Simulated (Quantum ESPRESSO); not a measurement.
# CaF2 (Fluorite): phonons by level of theory, part 2 of 5

Aim: how far do the phonons of CaF2 (Fluorite) hang on the functional and the potentials?

Quantum ESPRESSO 7.5; DFT LDA, scalar-relativistic, plane waves, PseudoDojo norm-conserving pseudopotentials.

So far. Step 2 (A first look): A gap of 6.9 eV opens on this mesh, so the crystal is taken as an insulator; the start stands at -6.8 GPa. Step 4 (Self-consistent run for the response): The cell stands at -0.011 GPa, close enough for phonons.

## (5) Zone-centre response

At q = 0 one unit cell holds all displacements; symmetry groups them into irreducible representations that are solved one by one. The response to a field gives ε∞ and the Born charges, which polar modes need.

ph.in

```
phonons
 &inputph
    prefix='x',
    outdir='./tmp',
    fildyn='g.dyn',
    tr2_ph=1.0d-18,
    epsil=.true.,
 /
0.000000000000 0.000000000000 0.000000000000
```

Run with:

```sh
> OMP_NUM_THREADS=1 mpirun -n 4 ph.x -nk 4 -in ph.in > ph.out
```

The log of the run:

```text
[banners, grids, parts of the stress and lines that vanish by symmetry left out]
[banner, memory and clock lines left out]
Program PHONON v.7.5

     ./tmp/x.save/

     IMPORTANT: XC functional enforced from input :
     Exchange-correlation= PW
                           (   1   4   0   0   0   0   0)
     Any further DFT definition will be discarded
     Please, verify this is what you really want

     G-vector sticks info

     Reading collected, re-writing distributed wavefunctions in ./tmp/

     Number and degeneracy of irreps per q-point
       N         xq(1)         xq(2)         xq(3)   N irreps
       1   0.000000000   0.000000000   0.000000000       3
        3   3   3

     Calculation of q =    0.0000000   0.0000000   0.0000000

     phonons

     bravais-lattice index     =            0
     lattice parameter (alat)  =       7.1094  a.u.
     unit-cell volume          =     254.0825 (a.u.)^3
     number of atoms/cell      =            3
     number of atomic types    =            2
     kinetic-energy cut-off    =      84.0000  Ry
     charge density cut-off    =     336.0000  Ry
     convergence threshold     =      1.0E-18
     beta                      =       0.7000
     number of iterations used =            4
     Exchange-correlation= PW
                           (   1   4   0   0   0   0   0)

     celldm(1)=    7.10935  celldm(2)=    0.00000  celldm(3)=    0.00000
     celldm(4)=    0.00000  celldm(5)=    0.00000  celldm(6)=    0.00000

     crystal axes: (cart. coord. in units of alat)
               a(1) = (  0.0000  0.7071  0.7071 )
               a(2) = (  0.7071  0.0000  0.7071 )
               a(3) = (  0.7071  0.7071  0.0000 )

     reciprocal axes: (cart. coord. in units 2 pi/alat)
               b(1) = ( -0.7071  0.7071  0.7071 )
               b(2) = (  0.7071 -0.7071  0.7071 )
               b(3) = (  0.7071  0.7071 -0.7071 )

     Atoms inside the unit cell:

     Cartesian axes

     site n.  atom      mass           positions (alat units)
        1  Ca     40.0780   tau(    1) = (    0.00000    0.00000    0.00000  )
        2  F      18.9984   tau(    2) = (    0.35355    0.35355    0.35355  )
        3  F      18.9984   tau(    3) = (    1.06066    1.06066    1.06066  )

     Computing dynamical matrix for
                    q = (   0.0000000   0.0000000   0.0000000 )

     49 Sym.Ops. (with q -> -q+G )

     G cutoff =  430.1693  (  26469 G-vectors)     FFT grid: ( 45, 45, 45)
     number of k points=    16
                       cart. coord. in units 2pi/alat
        k(    1) = (   0.0000000   0.0000000   0.0000000), wk =   0.0092593
        k(    2) = (   0.1178511   0.1178511  -0.1178511), wk =   0.0740741
        k(    3) = (   0.2357023   0.2357023  -0.2357023), wk =   0.0740741
        [... further k-points left out ...]

     PseudoPot. # 1 for Ca read from file:
     ./pseudo/Ca.upf
     Pseudo is Norm-conserving + core correction, Zval = 10.0
     Using radial grid of 1724 points,  6 beta functions with:
                l(1) =   0
                l(2) =   0
                l(3) =   1
                l(4) =   1
                l(5) =   2
                l(6) =   2

     PseudoPot. # 2 for F  read from file:
     ./pseudo/F.upf
     Pseudo is Norm-conserving + core correction, Zval =  7.0
     Using radial grid of  824 points,  5 beta functions with:
                l(1) =   0
                l(2) =   0
                l(3) =   1
                l(4) =   1
                l(5) =   2

     Mode symmetry, O_h (m-3m)  point group:

     Electric field:
     Dielectric constant
     Born effective charges as d Force / d E

     Atomic displacements:
     There are    3 irreducible representations

     Representation     1      3 modes -  To be done

     Representation     2      3 modes -  To be done

     Representation     3      3 modes -  To be done

     Alpha used in Ewald sum =   2.8000

     Electric Fields Calculation

      iter #   1   av.it.:   6.7
      thresh= 1.000E-02 alpha_mix =  0.700 |ddv_scf|^2 =  2.110E-08

      iter #   2   av.it.:  13.0
      thresh= 1.452E-05 alpha_mix =  0.700 |ddv_scf|^2 =  2.920E-09

      iter #   3   av.it.:  12.7
      thresh= 5.404E-06 alpha_mix =  0.700 |ddv_scf|^2 =  4.222E-11

      iter #   4   av.it.:  12.9
      thresh= 6.498E-07 alpha_mix =  0.700 |ddv_scf|^2 =  8.186E-13

      iter #   5   av.it.:  12.4
      thresh= 9.047E-08 alpha_mix =  0.700 |ddv_scf|^2 =  1.547E-14

      iter #   6   av.it.:  12.7
      thresh= 1.244E-08 alpha_mix =  0.700 |ddv_scf|^2 =  3.280E-17

      iter #   7   av.it.:  12.2
      thresh= 5.727E-10 alpha_mix =  0.700 |ddv_scf|^2 =  1.497E-18

      iter #   8   av.it.:  12.5
      thresh= 1.224E-10 alpha_mix =  0.700 |ddv_scf|^2 =  8.404E-21

     End of electric fields calculation

          Dielectric constant in cartesian axis

          (       2.364203055      -0.000000000       0.000000000 )
          (      -0.000000000       2.364203055       0.000000000 )
          (       0.000000000      -0.000000000       2.364203055 )

          Effective charges (d Force / dE) in cartesian axis without acoustic sum rule applied (asr)

           atom    1  Ca    Mean Z*:        2.38211
      Ex  (        2.38211        0.00000        0.00000 )
      Ey  (        0.00000        2.38211       -0.00000 )
      Ez  (        0.00000       -0.00000        2.38211 )
           atom    2  F     Mean Z*:       -1.19062
      Ex  (       -1.19062        0.00000        0.00000 )
      Ey  (        0.00000       -1.19062        0.00000 )
      Ez  (        0.00000        0.00000       -1.19062 )
           atom    3  F     Mean Z*:       -1.19062
      Ex  (       -1.19062        0.00000        0.00000 )
      Ey  (        0.00000       -1.19062        0.00000 )
      Ez  (        0.00000        0.00000       -1.19062 )

          Effective charges Sum: Mean:        0.00087
              0.00087        0.00000        0.00000
              0.00000        0.00087        0.00000
              0.00000        0.00000        0.00087

          Effective charges (d Force / dE) in cartesian axis with asr applied:
           atom    1  Ca    Mean Z*:        2.38182
      E*x (        2.38182        0.00000        0.00000 )
      E*y (        0.00000        2.38182       -0.00000 )
      E*z (       -0.00000       -0.00000        2.38182 )
           atom    2  F     Mean Z*:       -1.19091
      E*x (       -1.19091       -0.00000        0.00000 )
      E*y (       -0.00000       -1.19091        0.00000 )
      E*z (        0.00000        0.00000       -1.19091 )
           atom    3  F     Mean Z*:       -1.19091
      E*x (       -1.19091        0.00000       -0.00000 )
      E*y (        0.00000       -1.19091        0.00000 )
      E*z (       -0.00000        0.00000       -1.19091 )

     Representation #   1 modes #   1   2   3

     Self-consistent Calculation

      iter #   1   av.it.:   7.7
      thresh= 1.000E-02 alpha_mix =  0.700 |ddv_scf|^2 =  9.053E-07

      iter #   2   av.it.:  12.8
      thresh= 9.515E-05 alpha_mix =  0.700 |ddv_scf|^2 =  5.996E-09

      iter #   3   av.it.:  12.8
      thresh= 7.744E-06 alpha_mix =  0.700 |ddv_scf|^2 =  2.561E-11

      iter #   4   av.it.:  13.0
      thresh= 5.061E-07 alpha_mix =  0.700 |ddv_scf|^2 =  3.071E-13

      iter #   5   av.it.:  12.7
      thresh= 5.542E-08 alpha_mix =  0.700 |ddv_scf|^2 =  2.361E-16

      iter #   6   av.it.:  12.7
      thresh= 1.537E-09 alpha_mix =  0.700 |ddv_scf|^2 =  9.080E-18

[...]
End of self-consistent calculation

     Convergence has been achieved

     Representation #   2 modes #   4   5   6

     Self-consistent Calculation

[...]
End of self-consistent calculation

     Convergence has been achieved

     Representation #   3 modes #   7   8   9

     Self-consistent Calculation

      iter #   1   av.it.:   7.4
      thresh= 1.000E-02 alpha_mix =  0.700 |ddv_scf|^2 =  8.707E-07

      iter #   2   av.it.:  12.8
      thresh= 9.331E-05 alpha_mix =  0.700 |ddv_scf|^2 =  1.119E-07

      iter #   3   av.it.:  12.7
      thresh= 3.345E-05 alpha_mix =  0.700 |ddv_scf|^2 =  8.976E-10

      iter #   4   av.it.:  12.6
      thresh= 2.996E-06 alpha_mix =  0.700 |ddv_scf|^2 =  3.576E-12

      iter #   5   av.it.:  12.7
      thresh= 1.891E-07 alpha_mix =  0.700 |ddv_scf|^2 =  1.046E-14

      iter #   6   av.it.:  12.8
      thresh= 1.023E-08 alpha_mix =  0.700 |ddv_scf|^2 =  1.152E-16

      iter #   7   av.it.:  13.3
      thresh= 1.073E-09 alpha_mix =  0.700 |ddv_scf|^2 =  3.206E-19

     End of self-consistent calculation

     Convergence has been achieved

     Number of q in the star =    1
     List of q in the star:
          1   0.000000000   0.000000000   0.000000000

          Dielectric constant in cartesian axis

          (       2.364203055      -0.000000000       0.000000000 )
          (      -0.000000000       2.364203055       0.000000000 )
          (       0.000000000      -0.000000000       2.364203055 )

          Effective charges (d Force / dE) in cartesian axis without acoustic sum rule applied (asr)

           atom    1  Ca    Mean Z*:        2.38211
      Ex  (        2.38211        0.00000        0.00000 )
      Ey  (        0.00000        2.38211       -0.00000 )
      Ez  (        0.00000       -0.00000        2.38211 )
           atom    2  F     Mean Z*:       -1.19062
      Ex  (       -1.19062        0.00000        0.00000 )
      Ey  (        0.00000       -1.19062        0.00000 )
      Ez  (        0.00000        0.00000       -1.19062 )
           atom    3  F     Mean Z*:       -1.19062
      Ex  (       -1.19062        0.00000        0.00000 )
      Ey  (        0.00000       -1.19062        0.00000 )
      Ez  (        0.00000        0.00000       -1.19062 )

          Effective charges Sum: Mean:        0.00087
              0.00087        0.00000        0.00000
              0.00000        0.00087        0.00000
              0.00000        0.00000        0.00087

          Effective charges (d Force / dE) in cartesian axis with asr applied:
           atom    1  Ca    Mean Z*:        2.38182
      E*x (        2.38182        0.00000        0.00000 )
      E*y (        0.00000        2.38182       -0.00000 )
      E*z (       -0.00000       -0.00000        2.38182 )
           atom    2  F     Mean Z*:       -1.19091
      E*x (       -1.19091       -0.00000        0.00000 )
      E*y (       -0.00000       -1.19091        0.00000 )
      E*z (        0.00000        0.00000       -1.19091 )
           atom    3  F     Mean Z*:       -1.19091
      E*x (       -1.19091        0.00000       -0.00000 )
      E*y (        0.00000       -1.19091        0.00000 )
      E*z (       -0.00000        0.00000       -1.19091 )

     Diagonalizing the dynamical matrix

     q = (    0.000000000   0.000000000   0.000000000 )

 **************************************************************************
     freq (    1) =      -0.078275 [THz] =      -2.610971 [cm-1]
     freq (    2) =      -0.078275 [THz] =      -2.610971 [cm-1]
     freq (    3) =      -0.078275 [THz] =      -2.610971 [cm-1]
     freq (    4) =       8.358808 [THz] =     278.819821 [cm-1]
     freq (    5) =       8.358808 [THz] =     278.819821 [cm-1]
     freq (    6) =       8.358808 [THz] =     278.819821 [cm-1]
     freq (    7) =      10.180153 [THz] =     339.573344 [cm-1]
     freq (    8) =      10.180153 [THz] =     339.573344 [cm-1]
     freq (    9) =      10.180153 [THz] =     339.573344 [cm-1]
 **************************************************************************

     Mode symmetry, O_h (m-3m)  point group:

     freq (   1-   3) =         -2.6  [cm-1]   --> T_1u G_15  G_4- I
     freq (   4-   6) =        278.8  [cm-1]   --> T_1u G_15  G_4- I
     freq (   7-   9) =        339.6  [cm-1]   --> T_2g G_25' G_5+ R
```

The job ended after 2.3 min (4 MPI ranks of Arm Neoverse V1, shared host; 9.3 min of CPU time).

This step gave:

```
miss of the charge sum rule                                       : 8.70e-4 e
largest acoustic frequency at the zone centre before the sum rule : -2.61 cm⁻¹
highest optical zone-centre mode (no LO-TO term)                  : 339.6 cm⁻¹
lowest optical zone-centre mode                                   : 278.8 cm⁻¹
mean high-frequency dielectric constant                           : 2.364
largest Born charge in size (third of the trace)                  : 2.382 e
```

Born charge (rows field, columns displacement), before the sum rule (e), principal values of the symmetric part by kind of site:

```csv
atom,atoms with these values,low,middle,high,mean
Ca1,1,2.38,2.38,2.38,2.38
F2,2,-1.19,-1.19,-1.19,-1.19
```

In full for F2:

```
-1.19  0.00  0.00
 0.00 -1.19  0.00
 0.00  0.00 -1.19
```

High-frequency dielectric tensor:

```
2.36 0.00 0.00
0.00 2.36 0.00
0.00 0.00 2.36
```

The acoustic modes at Γ come out as far as 2.6 cm⁻¹ from zero, where they should vanish, a small numerical error; the Born charges miss their sum rule by 8.7e-4 e, which is good.

## (6) Zone-centre analysis

A rigid shift of the crystal must cost nothing, but grids and finite bases break this; the acoustic sum rule is imposed before the matrix is diagonalised again. With Born charges the intensities follow, and the static dielectric tensor.

dynmat.in

```
 &input
    fildyn='g.dyn',
    asr='simple',
    fileig='dynmat.eig',
    lperm=.true.,
 /
```

Run with:

```sh
> dynmat.x -in dynmat.in > dynmat.out
```

The log of the run:

```text
[banner, memory and clock lines left out]
Program DYNMAT v.7.5

     Reading Dynamical Matrix from file g.dyn
     ...Force constants read
     ...epsilon and Z* read
     A direction for q was not specified:TO-LO splitting will be absent

     Polarizability (A^3 units)
     multiply by 0.687411 for Clausius-Mossotti correction
         4.087402   -0.000000    0.000000
        -0.000000    4.087402   -0.000000
         0.000000    0.000000    4.087402

     IR activities are in (D/A)^2/amu units

# mode   [cm-1]    [THz]      IR
    1     -0.00   -0.0000    0.0000
    2      0.00    0.0000    0.0000
    3      0.00    0.0000    0.0000
    4    278.83    8.3592    6.7103
    5    278.83    8.3592    6.7103
    6    278.83    8.3592    6.7103
    7    339.59   10.1806    0.0000
    8    339.59   10.1806    0.0000
    9    339.59   10.1806    0.0000

Electronic dielectric permittivity tensor (relative, adimensional)
         2.364203   -0.000000    0.000000
        -0.000000    2.364203   -0.000000
         0.000000    0.000000    2.364203

 ... with zone-center polar mode contributions
         7.253353    0.000000    0.000000
         0.000000    7.253353    0.000000
         0.000000    0.000000    7.253353

[end of the log left out, with the tail of the file of modes that dynmat.x writes under the same name]
```

The job ended after 0.45 s (1 thread).

This step gave:

```yaml
mean_static_dielectric_constant: 7.253
```

Unit eigenvectors of the mass-weighted matrix after the sum rule; no LO-TO term. The modes at Γ (shares of kinetic energy by element, %):

```csv
mode,frequency (cm⁻¹),symmetry,Ca %,F %
1,0.0,acoustic,51,49
2,0.0,acoustic,51,49
3,0.0,acoustic,51,49
4,278.8,T1u,49,51
5,278.8,T1u,49,51
6,278.8,T1u,49,51
7,339.6,T2g,0,100
8,339.6,T2g,0,100
9,339.6,T2g,0,100
```

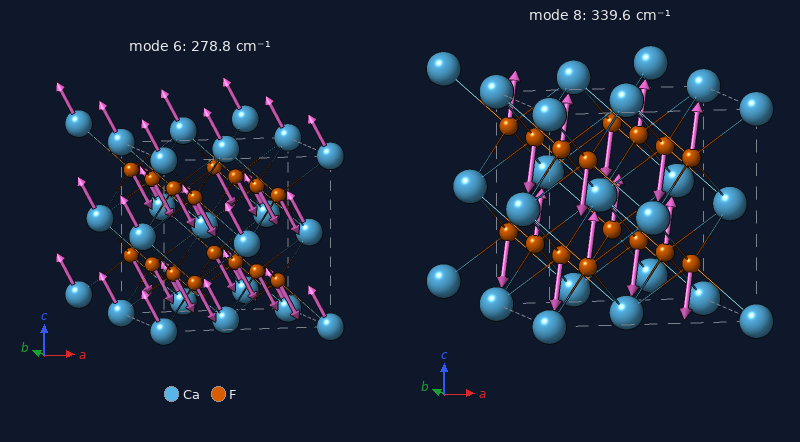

Displacement patterns of modes 6 and 8 at Γ; arrows are exaggerated. 1×2×1 conventional cells are drawn. Some periodic images of atoms are drawn too.

Degenerate modes summed, no LO-TO term. Lines of the infrared spectrum (strongest = 100):

```csv
position (cm⁻¹),lines merged,label,"IR intensity, relative"
279,3,T1u,100
340,3,T2g,0.0
```

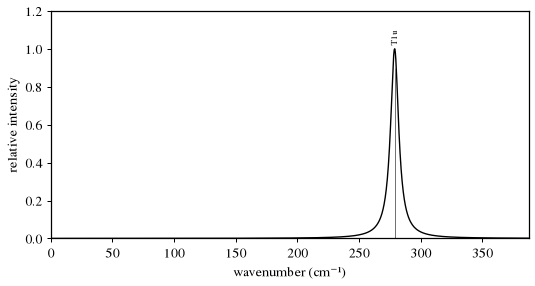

The infrared spectrum, broadened with Lorentzians of width 8 cm⁻¹; bars mark the lines.

Static dielectric tensor (ions relaxed, fixed cell):

```
7.25 0.00 0.00
0.00 7.25 0.00
0.00 0.00 7.25
```

The rule moves no optical mode by more than 0.1 cm⁻¹.

## (7) The LO-TO splitting (1 0 0)

A longitudinal polar mode sets up a macroscopic field that stiffens it; the term hangs on the direction from which q goes to zero.

dynmat.in

```
 &input
    fildyn='g.dyn',
    asr='simple',
    fileig='dynmat.eig',
    q(1)=1.0,
    q(2)=0.0,
    q(3)=0.0,
 /
```

Run with:

```sh
> dynmat.x -in dynmat.in > dynmat.out
```

The log of the run:

```text
[banner, memory and clock lines left out]
Program DYNMAT v.7.5

     Reading Dynamical Matrix from file g.dyn
     ...Force constants read
     ...epsilon and Z* read

     Polarizability (A^3 units)
     multiply by 0.687411 for Clausius-Mossotti correction
         4.087402   -0.000000    0.000000
        -0.000000    4.087402   -0.000000
         0.000000    0.000000    4.087402

     IR activities are in (D/A)^2/amu units

# mode   [cm-1]    [THz]      IR
    1     -0.00   -0.0000    0.0000
    2     -0.00   -0.0000    0.0000
    3      0.00    0.0000    0.0000
    4    278.83    8.3592    6.7103
    5    278.83    8.3592    6.7103
    6    339.59   10.1806    0.0000
    7    339.59   10.1806    0.0000
    8    339.59   10.1806    0.0000
    9    488.39   14.6417    6.7103

[end of the log left out, with the tail of the file of modes that dynmat.x writes under the same name]
```

The job ended after 0.44 s (1 thread).

Numbers from this step:

```yaml
highest_mode_moved_by_the_lo_to_term: 488.4 cm⁻¹
```

Zone-centre frequencies as printed; negative means imaginary. Modes:

```csv
mode,frequency (cm⁻¹)
1,0
2,0
3,0
4,278.8
5,278.8
6,339.6
7,339.6
8,339.6
9,488.4
```

The field moves one mode, from 279 to 488 cm⁻¹; the others stay.

(Continued in part 3 of 5.)

[Host names and launcher messages were left out of these logs when they were recorded.]

[Logs are printed without paths, hosts, clocks, repeated set-up lines and the standing remarks that a program may print on its own settings, such as how far it seeks lower states.]

[Hosts, paths, dates, database ids (printed as entryN), source tags and the programs' standing remarks are cut or masked in the printed files.]
